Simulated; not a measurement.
# Optical absorption of PbO by LDA, r²SCAN and PBEsol

Litharge (PbO), tetragonal, space group P4/nmm (No. 129), a = 3.978 Å and c = 5.026 Å. The same cell was run with LDA, r²SCAN and PBEsol on 8 × 8 × 8 k-points with the bands interpolated in between, from independent transitions between the bands. The plot shows ε₂ for a field across the optic axis.

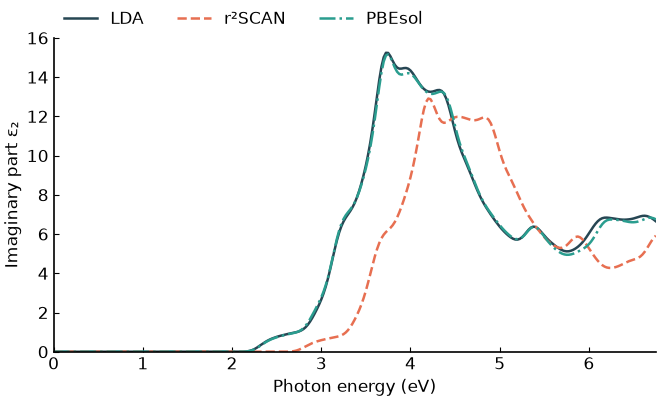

| functional | smallest vertical gap (eV) | ε∞, field across the optic axis |
| --- | --- | --- |
| LDA | 2.23 | 7.38 |
| r²SCAN | 2.73 | 6.34 |
| PBEsol | 2.24 | 7.36 |

r²SCAN opens the widest vertical gap, 2.73 eV, 0.50 eV more than LDA, and has the lowest ε∞. Excitons are missing, so measured absorption is stronger near its onset. Local fields are left out. With LDA the smallest gap of all, 1.22 eV, is indirect; the weak absorption that sets in there needs phonons and is missing here. These functionals as a rule give too small a gap, while the missing spin–orbit coupling, sizeable for Pb, as a rule widens it.

Unless a measurement is named, the values are calculated.

What the underlying runs cost (SCF, optical response and bands, PbO, 4 atoms, k-mesh 6×6×5, dense mesh 8×8×8), all on 4 threads of Arm Neoverse V1, shared host:

| level | cutoff | wall time |
| --- | --- | --- |
| PBEsol | 420 eV | 22 s |
| LDA | 420 eV | 22 s |
| r2SCAN | 500 eV | 42 s |
